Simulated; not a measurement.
# Relaxation around an O vacancy in Al₂O₃

An O vacancy in Al₂O₃, a crystal with space group R3̄c: charge state +1, in a supercell of 89 atoms whose total spin moment was set to 1 μB. The atoms were relaxed with PBEsol.

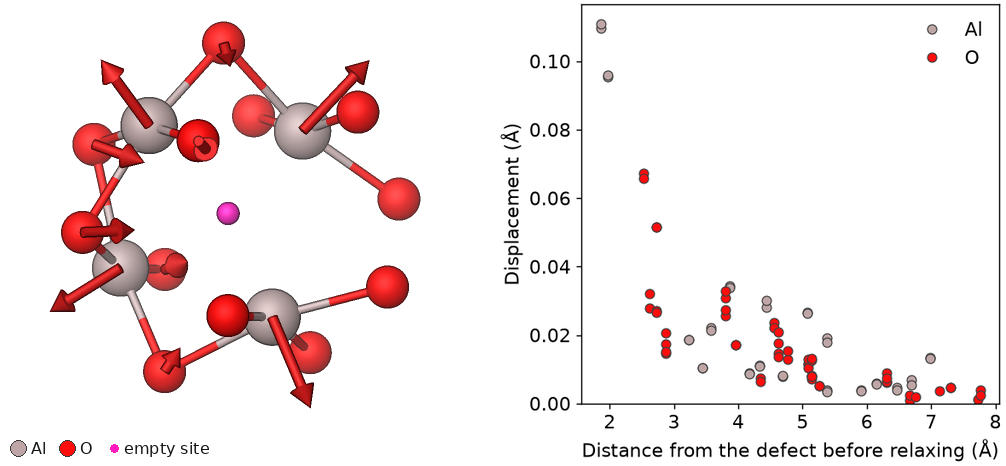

Left: the surroundings of the defect before relaxing, with arrows 14 times as long as the displacements. Right: how far each atom moves.

The nearest neighbours of the empty site are four Al. Their distance from it grows from 1.92 to 2.02 Å on average. The largest displacement is 0.11 Å; beyond 4.1 Å, half the shortest distance between a defect and its periodic image, no atom moves by more than 0.04 Å.

Measured cost: 1.8 min on 4 threads of Arm Neoverse V1, shared host (relaxation of atoms, PBEsol, spin-polarised, Al36O53, 89 atoms, charge +1, k-mesh 1×1×1, cutoff 420 eV).
